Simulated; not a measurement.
## Single-point calculation, with input and output: Gd$_{2}$Ni$_{2}$Sn

System: Gd$_{2}$Ni$_{2}$Sn (Immm, 5 atoms in the cell).
Method: DFT PBEsol, scalar-relativistic, plane waves, PAW, spin-polarised.

The structure derives from a Materials Project entry. Figures and captions count atoms from 1; the log counts them from 0 in places.

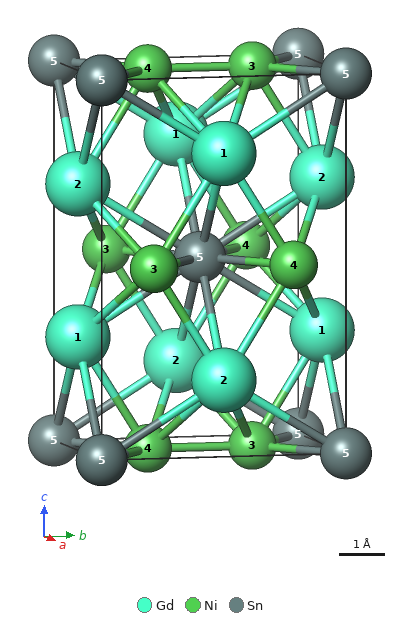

Figure 1. The structure (ball-and-stick view of the cell 2 times as large as that of the calculation, set on its symmetry axes, seen slightly off an axis; atoms are numbered from 1 in the order of the input). An atom can appear more than once, as a periodic image.

## Input
```yaml
crystal:
  lattice:
    - [-2.12396855, 2.81882888, 4.26833996]
    - [2.12396855, -2.81882888, 4.26833996]
    - [2.12396855, 2.81882888, -4.26833996]
  atoms:
    - { symbol: Gd, position: [0.29849, 0.79849, 0.5], spin: 7.0 }
    - { symbol: Gd, position: [0.70151, 0.20151, 0.5], spin: 7.0 }
    - { symbol: Ni, position: [0.71415106, 0.5, 0.21415106], spin: 0.8 }
    - { symbol: Ni, position: [0.28584894, 0.5, 0.78584894], spin: 0.8 }
    - { symbol: Sn, position: [0.0, 0.0, 0.0] }
basis:
  ecutwfc: 420
kpoints:
  mp_grid: { grid: [6, 6, 6] }
hamiltonian:
  xc: pbesol
scf:
  occupations: { method: gaussian, width: 0.1 }
  lower_state_search: "off"
output:
  forces: true
  stress: true
  eigenvalues: true
  populations: true
  hubbard: { sites: [{ species: Gd, l: f }] }
magnetization:
  spin_polarized: true
```

Run on 8 threads of Arm Neoverse V1, 24 GiB of memory available, shared host.

Launched with:
```bash
dft run input.yaml --threads 8 --pin off --max-ram 14336MiB --backend cpu --events-out ev --progress --plain --runs-dir out
```

## Output
```
Gd: projections on atomic orbitals take those of the free atom [Kr 4d10] 4f7 5s2 5p6 5d1 6s2, of charge +0.00 (hamiltonian.pseudopotentials.projection_atoms); the dataset's partial waves leave at most 2.5e-4 of an orbital's norm unspanned inside its sphere
Engine: dft, aarch64-unknown-linux-gnu
Pseudopotentials: kind: paw
Pseudopotential: Gd, paw, valence charge 18, recommended cutoff 420 eV (normal), Gd.paw
Pseudopotential: Ni, paw, valence charge 18, recommended cutoff 420 eV (normal), Ni.paw
Pseudopotential: Sn, paw, valence charge 14, recommended cutoff 420 eV (normal), Sn.paw
Functional definition: PBEsol
  exchange = pbesol_x
  correlation = pbesol_c
Crystal: 5 atoms, lattice volume = 102.220 Å³
Basis set: ecut = 420 eV, 1997 PW (Γ), exchange–correlation on 80×80×80 points (8 copies of the dense FFT grid, shifted against one another)
Bands: 61, of which v1, the nominal top of the filled ones, is band 43 counted from 1 (42 counted from 0)
Symmetry: 8 space group operations
Space group: Immm (ITA 71), of the structure as read, at distance tolerance 4.7e-5 Å
Magnetic group: BNS 71.533 (UNI 631), of the structure as read, at distance tolerance 4.7e-5 Å
k-points: 46 of 216
Non-local potential: Gd, projectors of the file, l = 0: 3, l = 1: 2, l = 2: 2, l = 3: 3
Non-local potential: Ni, projectors of the file, l = 0: 3, l = 1: 2, l = 2: 3, l = 3: 1
Non-local potential: Sn, projectors of the file, l = 0: 2, l = 1: 2, l = 2: 2, l = 3: 2
PAW form: soft (Blöchl's): semilocal exchange-correlation on the pseudo side does not see the compensation charge
PAW frozen core: Gd, regenerated for the run's functional, and the local potential with it (the file was generated under x = pbe(κ = 0.804, μ = 0.2195149727645171), c = pbe(β = 0.06672455060314922))
PAW frozen core: Ni, regenerated for the run's functional, and the local potential with it (the file was generated under x = pbe(κ = 0.804, μ = 0.2195149727645171), c = pbe(β = 0.06672455060314922))
PAW frozen core: Sn, regenerated for the run's functional, and the local potential with it (the file was generated under x = pbe(κ = 0.804, μ = 0.2195149727645171), c = pbe(β = 0.06672455060314922))
PAW one-centre angular grid: Gd, 590 points (default); XC on 64 Gauss nodes
PAW one-centre angular grid: Ni, 590 points (default); XC on 64 Gauss nodes
PAW one-centre angular grid: Sn, 590 points (default); XC on 64 Gauss nodes
Initial density: superposition of atomic densities (chi_scale 0.1, normalization cell, long waves kept (reshape's long-wave potential 0.00 eV rms))
Starting moments: Σ|m| = 15.6 μB on 4 of 5 sites
Initial wavefunctions: pseudopotential atomic-orbital guess
Functional: x = pbesol(κ = 0.804, μ = 0.12345679012345678), c = pbesol(β = 0.046)
SCF iter   1: F=—  HF=-36013.611287 eV  |F-HF|=—  |Δ(HF+E_count)|=         —  Δρ=2.29e-1 (↑1.94e-1 ↓2.29e-1)  dr2=3.29e0  dr2_m=4.14e1  M=15.618 μB ∫|m|=15.660 μB  β_m=0.30  ethr=3.10e-3  ⟨swp⟩=5.9  Hψ=19981  notcnv=0  defer=16
preconditioner: auto → Kerker (q_TF=auto, 2.651 Å⁻¹)  [metal: Δε(μ)=0.024 eV  Ē_g=10.650 eV  σ=0.100 eV  W_gap=0.13  n_scr=28 (ndim 8)  ℏωp=29.8 eV  f_vac=0.000  D(μ)=4.07/eV (n_scr^D=36)]
spin=Collinear: Kerker preconditioning applied to the charge; magnetization (m = ρ↑ − ρ↓) channel mixes plain (no charge-response kernel on spin).
SCF iter   2: F=—  HF=-36015.868576 eV  |F-HF|=—  |Δ(HF+E_count)|=    2.26e0  Δρ=1.61e-1 (↑1.43e-1 ↓1.61e-1)  dr2=2.53e0  dr2_m=2.14e1  M=15.059 μB ∫|m|=15.098 μB  β_m=0.30  ethr=3.10e-3  ⟨swp⟩=2.5  Hψ=9916  notcnv=0  defer=427
SCF iter   3: F=—  HF=-36017.234495 eV  |F-HF|=—  |Δ(HF+E_count)|=    1.37e0  Δρ=1.11e-1 (↑1.06e-1 ↓1.11e-1)  dr2=8.11e-1  dr2_m=1.08e1  M=14.989 μB ∫|m|=15.040 μB  β_m=0.30  ethr=2.94e-3  ⟨swp⟩=2.5  Hψ=7731  notcnv=0  defer=440
SCF iter   4: F=—  HF=-36017.868855 eV  |F-HF|=—  |Δ(HF+E_count)|=   6.34e-1  Δρ=9.09e-2 (↑7.41e-2 ↓9.09e-2)  dr2=9.83e-1  dr2_m=6.29e0  M=14.851 μB ∫|m|=14.918 μB  β_m=0.30  ethr=9.43e-4  ⟨swp⟩=2.7  Hψ=10488  notcnv=0  defer=432
SCF iter   5: F=—  HF=-36018.178587 eV  |F-HF|=—  |Δ(HF+E_count)|=   3.10e-1  Δρ=6.00e-2 (↑5.74e-2 ↓6.00e-2)  dr2=6.87e-2  dr2_m=3.22e0  M=14.758 μB ∫|m|=14.830 μB  β_m=0.30  ethr=9.43e-4  ⟨swp⟩=2.4  Hψ=8038  notcnv=0  defer=436
SCF iter   6: F=—  HF=-36018.375032 eV  |F-HF|=—  |Δ(HF+E_count)|=   1.96e-1  Δρ=4.29e-2 (↑4.29e-2 ↓4.06e-2)  dr2=4.83e-3  dr2_m=1.63e0  M=14.666 μB ∫|m|=14.738 μB  β_m=0.30  ethr=7.99e-5  ⟨swp⟩=2.0  Hψ=10550  notcnv=0  defer=430
SCF iter   7: F=—  HF=-36018.494988 eV  |F-HF|=—  |Δ(HF+E_count)|=   1.20e-1  Δρ=3.16e-2 (↑3.16e-2 ↓2.91e-2)  dr2=1.74e-2  dr2_m=8.57e-1  M=14.619 μB ∫|m|=14.696 μB  β_m=0.30  ethr=5.62e-6  ⟨swp⟩=2.0  Hψ=10213  notcnv=0  defer=430
SCF iter   8: F=—  HF=-36018.551734 eV  |F-HF|=—  |Δ(HF+E_count)|=   5.67e-2  Δρ=2.30e-2 (↑2.14e-2 ↓2.30e-2)  dr2=1.72e-3  dr2_m=4.63e-1  M=14.576 μB ∫|m|=14.660 μB  β_m=0.30  ethr=5.62e-6  ⟨swp⟩=2.2  Hψ=10250  notcnv=0  defer=430
SCF iter   9: F=—  HF=-36018.588221 eV  |F-HF|=—  |Δ(HF+E_count)|=   3.65e-2  Δρ=1.71e-2 (↑1.60e-2 ↓1.71e-2)  dr2=3.82e-3  dr2_m=2.55e-1  M=14.522 μB ∫|m|=14.614 μB  β_m=0.30  ethr=1.99e-6  ⟨swp⟩=2.1  Hψ=9907  notcnv=0  defer=430
Mixer restart at iter 9: flushing history
spin-set hold released at iteration 9 (site moments contracting): the magnetisation degrees of freedom join the quasi-Newton model from the next iteration; the mixer history was flushed
SCF iter  10: F=—  HF=-36018.607053 eV  |F-HF|=—  |Δ(HF+E_count)|=   1.88e-2  Δρ=1.22e-2 (↑1.22e-2 ↓1.20e-2)  dr2=1.15e-3  dr2_m=1.37e-1  M=14.493 μB ∫|m|=14.593 μB  β_m=0.65  ethr=1.99e-6  ⟨swp⟩=2.0  Hψ=9329  notcnv=0  defer=430
SCF iter  11: F=—  HF=-36018.678529 eV  |F-HF|=—  |Δ(HF+E_count)|=   7.15e-2  Δρ=1.64e-2 (↑1.23e-2 ↓1.64e-2)  dr2=6.62e-1  dr2_m=5.41e-3  M=14.364 μB ∫|m|=14.567 μB  β_m=0.41  ethr=1.34e-6  ⟨swp⟩=3.2  Hψ=12605  notcnv=0  defer=430  recentre
SCF iter  12: F=—  HF=-36018.630538 eV  |F-HF|=—  |Δ(HF+E_count)|=   4.80e-2  Δρ=2.03e-3 (↑1.54e-3 ↓2.03e-3)  dr2=1.69e-3  dr2_m=2.83e-3  M=14.386 μB ∫|m|=14.574 μB  β_m=0.71  ethr=1.34e-6  ⟨swp⟩=3.0  Hψ=12789  notcnv=0  defer=439
SCF iter  13: F=—  HF=-36018.630764 eV  |F-HF|=—  |Δ(HF+E_count)|=   2.27e-4  Δρ=1.28e-3 (↑8.10e-4 ↓1.28e-3)  dr2=4.57e-4  dr2_m=9.90e-4  M=14.368 μB ∫|m|=14.581 μB  β_m=0.85  ethr=1.34e-6  ⟨swp⟩=2.0  Hψ=6247  notcnv=0  defer=439
SCF iter  14: F=—  HF=-36018.631185 eV  |F-HF|=—  |Δ(HF+E_count)|=   4.21e-4  Δρ=1.07e-3 (↑1.07e-3 ↓6.38e-4)  dr2=2.37e-3  dr2_m=4.61e-5  M=14.351 μB ∫|m|=14.603 μB  β_m=0.82  ethr=5.32e-7  ⟨swp⟩=2.0  Hψ=8185  notcnv=0  defer=439
SCF iter  15: F=—  HF=-36018.631093 eV  |F-HF|=—  |Δ(HF+E_count)|=   9.16e-5  Δρ=4.33e-4 (↑3.71e-4 ↓4.33e-4)  dr2=6.38e-4  dr2_m=9.59e-6  M=14.343 μB ∫|m|=14.601 μB  β_m=0.64  ethr=5.32e-7  ⟨swp⟩=2.0  Hψ=9043  notcnv=0  defer=439
SCF iter  16: F=—  HF=-36018.630991 eV  |F-HF|=—  |Δ(HF+E_count)|=   1.02e-4  Δρ=2.48e-4 (↑2.27e-4 ↓2.48e-4)  dr2=1.77e-4  dr2_m=1.83e-6  M=14.345 μB ∫|m|=14.608 μB  β_m=0.82  ethr=5.32e-7  ⟨swp⟩=2.0  Hψ=6616  notcnv=0  defer=439
SCF iter  17: F=—  HF=-36018.630986 eV  |F-HF|=—  |Δ(HF+E_count)|=   5.41e-6  Δρ=4.15e-5 (↑2.74e-5 ↓4.15e-5)  dr2=1.34e-6  dr2_m=8.73e-7  M=14.347 μB ∫|m|=14.609 μB  β_m=0.91  ethr=2.06e-7  ⟨swp⟩=1.3  Hψ=5236  notcnv=0  defer=439
SCF iter  18: F=—  HF=-36018.630984 eV  |F-HF|=—  |Δ(HF+E_count)|=   2.06e-6  Δρ=5.49e-5 (↑5.49e-5 ↓2.40e-5)  dr2=5.59e-6  dr2_m=2.43e-7  M=14.347 μB ∫|m|=14.611 μB  β_m=0.91  ethr=1.56e-9  ⟨swp⟩=2.1  Hψ=9133  notcnv=0  defer=439
SCF iter  19: F=—  HF=-36018.630984 eV  |F-HF|=—  |Δ(HF+E_count)|=   1.14e-7  Δρ=2.26e-5 (↑2.26e-5 ↓1.22e-5)  dr2=1.08e-6  dr2_m=3.62e-8  M=14.347 μB ∫|m|=14.612 μB  β_m=0.81  ethr=1.56e-9  ⟨swp⟩=1.5  Hψ=5762  notcnv=0  defer=439
SCF iter  20: F=-36018.630984 eV  HF=-36018.630984 eV  |F-HF|=2.18e-9  |Δ(HF+E_count)|=   4.99e-8  Δρ=1.63e-6 (↑1.63e-6 ↓1.58e-6)  dr2=6.23e-9  dr2_m=1.45e-9  M=14.347 μB ∫|m|=14.613 μB  ethr=1.16e-10  ⟨swp⟩=10.9  Hψ=25273  notcnv=0
SCF 1 converged in 20 iterations: F = -36018.630984 eV  dr2 = 6.23e-9
  greatest PAW one-centre occupation: 1.001 electrons in one spin orbital (limit 2), on the Ni atom at site 3 (counted from 0), in its partial waves of l = 1
```

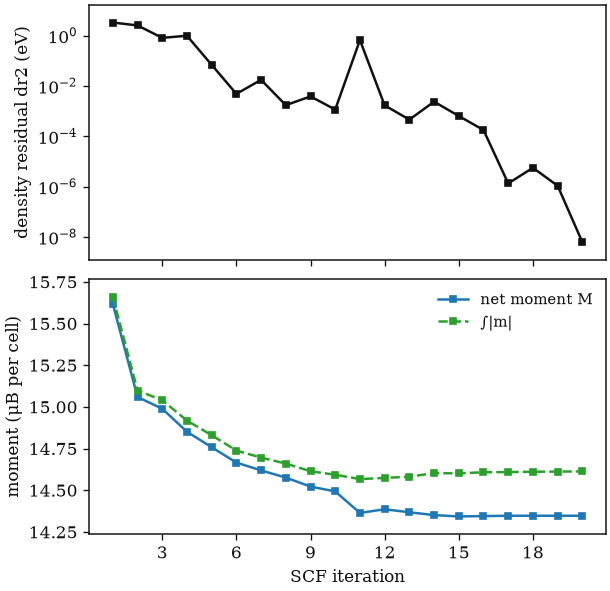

Figure 2. Convergence of the self-consistent field: density residual dr2 and magnetic moment against the SCF iteration. The residual falls unevenly and jumps up by a factor of two or more 5 times on the way down. The net moment goes from 15.6 to 14.3 μB per cell.

```
SCF converged after 20 iterations
Magnetization: 14.3472 μB (50.1736 up, 35.8264 down)
Absolute magnetization: 14.6120 μB (∫|ρ↑−ρ↓|, with the PAW one-centre terms)
Spin contamination: 0.0906 ħ² per cell (⟨S²⟩ above its minimum at these occupations)
Per-site moments (μB) at R_I (Å): [(7.00360052005228, 1.232541408569171), (7.00360052005228, 1.2325414085691708), (-0.04626265102148842, 0.9960310678075109), (-0.04626265102148817, 0.9960310678075109), (-0.019888496624470276, 1.0997774710693629)]
Free energy (F): -36018.630984 eV
Harris-Foulkes:  -36018.630984 eV  (|F-HF|=2.18e-9)
Internal energy: -36018.612167 eV  (E = F + TS)
E sigma→0 (E₀):  -36018.621575 eV
Entropy (-TS):   -0.018817 eV (-3.763 meV/atom)
Fermi energy:    14.658778 eV
--- Per-component energies (eV) ---
  E_band       = -674.292515
  E_kinetic    = 1565.415656
  E_local      = -13114.271187  (includes V_loc(G=0)·N_el)
  E_nonlocal   = 1835.192719
  E_hartree    = 5746.173962
  E_xc         = -1011.037642
  E_vxc        = -820.155706  (∫ρ·V_xc dr)
  E_paw        = -19959.812442  (= ΣΔE_a)
  E_vpaw       = -1632.823938  (= ΣTr[D̂ρ^β])
  E_aug_tail   = 0.000965  (compensation charges beyond the density's cutoff)
  E_ewald      = -11082.275958
  E_core_change = 2.001759  (= ΣΔE_core)
  E_smearing   = -0.018817  (= −TS)
  E_closure    = 0.000000  (closes the sum)
  Σ components = -36018.630984   (vs F -36018.630984, Δ=0.00e0)
--- Forces (eV/Å), atoms counted from 1 ---
  atom   1  Gd    -0.00000000     0.00000000     0.04546050
  atom   2  Gd     0.00000000     0.00000000    -0.04546050
  atom   3  Ni    -0.00000000    -0.09800943     0.00000000
  atom   4  Ni     0.00000000     0.09800943    -0.00000000
  atom   5  Sn    -0.00000000     0.00000000     0.00000000
  max |Σ_I F_I| component: 6.94e-18 eV/Å
--- Stress (GPa, compression-positive) ---
       -3.723609       0.000000       0.000000
        0.000000      -3.486368      -0.000000
        0.000000      -0.000000      -4.287378
  P = ⅓ Tr σ = -3.8325 GPa (-38.325 kbar)
--- Band table (eV; the first three rows and the last of 92) ---
  k-point 0 ↑: bands = ["-87.9132", "-87.9047", "-48.5376", "-48.4726", "-48.4648", "-48.4547", "-48.4243", "-48.4164", "-30.2184", "-30.1591", "-7.9106", "-7.8085", "-7.6739", "-7.5296", "-7.5138", "-7.4914", "-6.1206", "-6.1141", "-6.0879", "-6.0741", "-6.0695", "5.6793", "10.1955", "10.2280", "10.2611", "10.2638", "10.2729", "10.2808", "10.2846", "10.3156", "10.3160", "10.3196", "10.3196", "10.3348", "10.3377", "10.3642", "10.5705", "11.4558", "11.9895", "12.0966", "12.1627", "13.0405", "13.1951", "13.2115", "13.2180", "13.4432", "13.5012", "13.6247", "13.7892", "14.4886", "14.5614", "14.6434", "15.0280", "16.3686", "17.7267", "17.9887", "18.9666", "19.3967", "20.0721", "20.5406", "20.6407"]
  k-point 1 ↑: bands = ["-87.9132", "-87.9047", "-48.5369", "-48.4726", "-48.4648", "-48.4554", "-48.4243", "-48.4164", "-30.2127", "-30.1635", "-7.8666", "-7.8141", "-7.6627", "-7.5999", "-7.5191", "-7.5044", "-6.1216", "-6.1092", "-6.0886", "-6.0789", "-6.0716", "6.0274", "10.1075", "10.2366", "10.2538", "10.2576", "10.2745", "10.2868", "10.2880", "10.2894", "10.3040", "10.3143", "10.3218", "10.3318", "10.3370", "10.3646", "10.5293", "11.4222", "11.7226", "12.2790", "12.4569", "12.7360", "12.8886", "13.1131", "13.1403", "13.3671", "13.5244", "13.7806", "13.8252", "14.4747", "14.6869", "15.1735", "15.3778", "15.6824", "17.6918", "17.9084", "18.0719", "19.0627", "20.3428", "20.6266", "20.9328"]
  k-point 2 ↑: bands = ["-87.9131", "-87.9047", "-48.5356", "-48.4725", "-48.4649", "-48.4567", "-48.4243", "-48.4165", "-30.2014", "-30.1724", "-7.8412", "-7.8387", "-7.7669", "-7.5770", "-7.5128", "-7.4958", "-6.1235", "-6.1012", "-6.0992", "-6.0810", "-6.0746", "6.8188", "9.8385", "10.2260", "10.2494", "10.2645", "10.2784", "10.2847", "10.2897", "10.2901", "10.3069", "10.3141", "10.3166", "10.3385", "10.3426", "10.3539", "10.3590", "11.4623", "12.1909", "12.2324", "12.5047", "12.5342", "12.7944", "12.8707", "12.9368", "13.1601", "13.2213", "13.5677", "13.9724", "14.0227", "14.5138", "15.2300", "15.4795", "16.2416", "17.6386", "17.9892", "18.5272", "18.5724", "19.6749", "19.7242", "21.2323"]
  k-point 45 ↓: bands = ["-87.9744", "-87.9659", "-48.6103", "-48.5360", "-48.5280", "-48.5277", "-48.4672", "-48.4593", "-27.1275", "-27.1009", "-6.1391", "-6.1260", "-6.1257", "-6.1232", "-6.1091", "-5.7304", "-5.6815", "-5.4517", "-5.2146", "-5.1482", "-5.1339", "6.7633", "10.7769", "11.4608", "11.4787", "11.7860", "12.3723", "12.3985", "12.6230", "12.7529", "12.7693", "13.0622", "13.4556", "13.5840", "14.6417", "14.6671", "15.2398", "15.2978", "15.3517", "15.3836", "15.3916", "15.4369", "15.4401", "15.4550", "15.4550", "15.4634", "15.5030", "15.5398", "15.5476", "15.9781", "16.0968", "16.6128", "17.0824", "17.6680", "17.8194", "18.5997", "18.7809", "18.9959", "19.4162", "19.9266", "20.7358"]
--- Löwdin populations: 5 sites ---
  site symbol       q [e]    m [muB]
     0     Gd     17.9334     7.2380
     1     Gd     17.9334     7.2380
     2     Ni     17.6528    -0.0578
     3     Ni     17.6528    -0.0578
     4     Sn     14.4403    -0.0399
  spilling = 0.004501 (of n_electrons = 86.000000)
--- Occupation matrices: 2 shells (Löwdin-built; ε = 2.00e-2, provisional) ---
  Gd0 f_4F: site group C2v (mm2)
  Gd0 f_4F up     Tr n = 6.9936  λ = 0.999 0.999 0.999 0.999 0.999 0.999 0.999  [7× z3 0.14 A1(0.29)]
  Gd0 f_4F dn     Tr n = 0.1360  λ = 0.011 0.013 0.017 0.022 0.022 0.025 0.025  [7× z3 0.14 A1(0.29)]
  Gd1 f_4F: site group C2v (mm2)
  Gd1 f_4F up     Tr n = 6.9936  λ = 0.999 0.999 0.999 0.999 0.999 0.999 0.999  [7× z3 0.14 A1(0.29)]
  Gd1 f_4F dn     Tr n = 0.1360  λ = 0.011 0.013 0.017 0.022 0.022 0.025 0.025  [7× z3 0.14 A1(0.29)]
  Tr n, λ and their labels are of the run-group-symmetrised matrices; stabiliser: 8 of 16 elements of G0×{1,Θ} (closed), max defect 2.8e-15 at τ = 4.2e-3
```

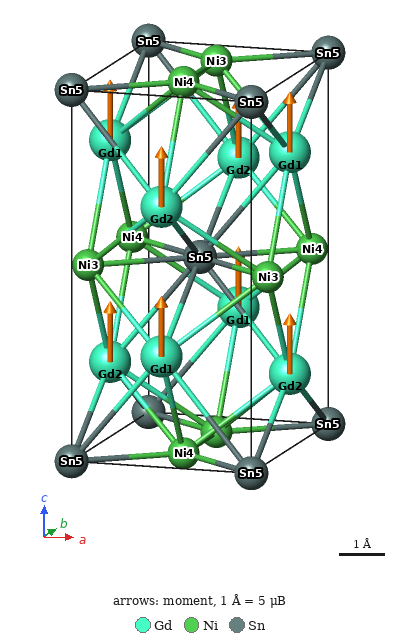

Figure 3. Magnetic moments of the sites as orange arrows (ball-and-stick view of the cell 2 times as large as that of the calculation, set on its symmetry axes, seen slightly off an axis; atoms are numbered from 1 in the order of the input); small moments hardly show. The run is collinear, so the axis drawn is arbitrary. Site moments: Gd1, Gd2 (7.00 μB). They are counted near the atoms and needn't add up to the moment of the cell.

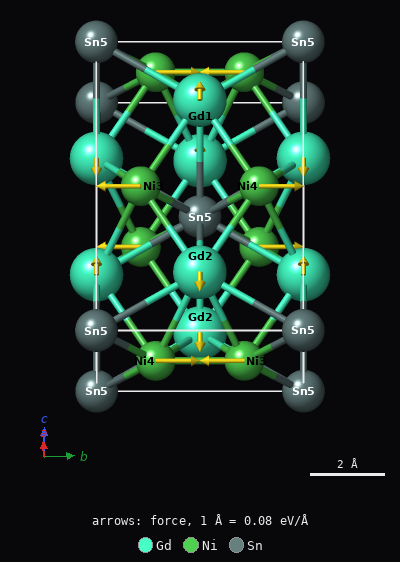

Figure 4. Forces on the atoms as yellow arrows (ball-and-stick view of the cell 2 times as large as that of the calculation, set on its symmetry axes, seen at an oblique angle; atoms are numbered from 1 in the order of the input). The largest act on Ni3, Ni4 (0.10 eV/Å); Gd1, Gd2 (0.05 eV/Å). The geometry is not a stationary point of this energy.

## Results in brief

| quantity | value |
| --- | --- |
| outcome | converged |
| space group (tolerance 0.01 Å) | Immm (71) |
| electrons treated | 86 |
| free energy | −36018.6310 eV |
| Fermi energy | 14.659 eV |
| gap on the k-point mesh | none (metallic) |
| net moment of the cell | 14.35 μB |
| integrated absolute moment | 14.61 μB |
| pressure | −3.83 GPa |
| largest force (length of the vector) | 0.098 eV/Å |
| wall time | 11 s (CPU time 80 s) |
| peak memory | 0.91 GiB |

## Remarks

The electronic state found may not be the lowest one.
